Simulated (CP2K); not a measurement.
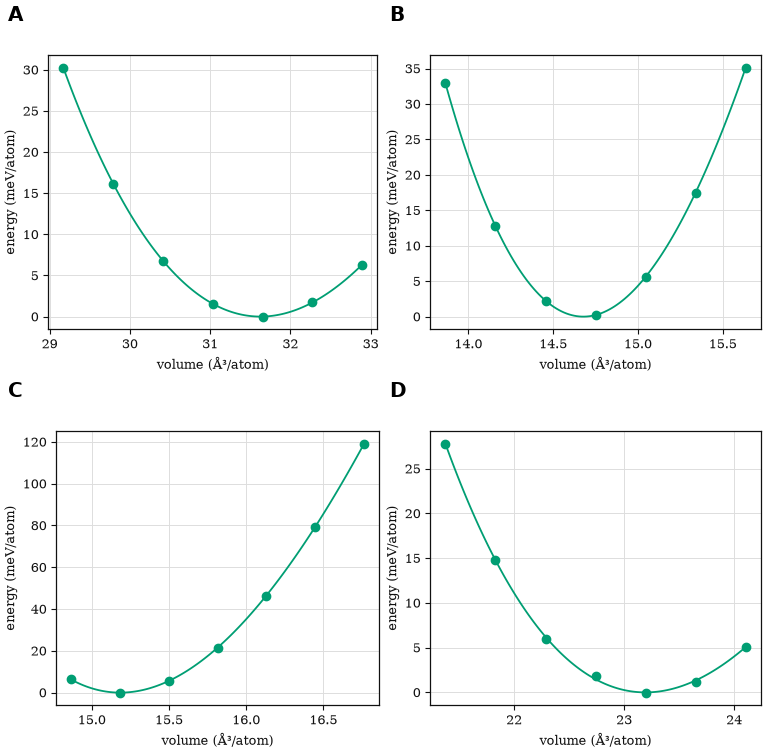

Each panel shows the energy against volume for one of these solids: MgS, F-43m (No. 216); Pb, Im-3m (No. 229); Pd, Fm-3m (No. 225); Pt, P6_3/mmc (No. 194).

Calculation (CP2K 2026.2): DFT in Gaussian orbitals with a plane-wave density, no spin polarisation; energies at scaled volumes of the given cell, shape and fractions fixed, counted from the fit's minimum, third-order Birch-Murnaghan fit. Level: PBEsol.

Question: Match the panels to the solids.

Answer: A is Pb (energy from 0.00 meV/atom to 30.23 meV/atom, V0 31.63 Å³/atom, B0 43.1 GPa); B is Pd (energy from 0.22 meV/atom to 35.08 meV/atom, V0 14.68 Å³/atom, B0 207 GPa); C is Pt (energy from 0 meV/atom to 119 meV/atom, V0 15.18 Å³/atom, B0 288 GPa); D is MgS (energy from −0.03 meV/atom to 27.77 meV/atom, V0 23.19 Å³/atom, B0 50.3 GPa).

For Pb, limits of the calculation: spin-orbit coupling left out, heavy elements.

For Pt, limits of the calculation: spin-orbit coupling left out, heavy elements; shape and atomic fractions are frozen while scaling, which makes layered, chain and framework solids too stiff.

Cost: 4 timed runs behind this (PBEsol equation of state) took 88 s to 16 min of wall time each, on 1 to 2 threads of various AMD EPYC, Arm Neoverse and Intel Xeon processors. The hosts were shared, so the times are rough.
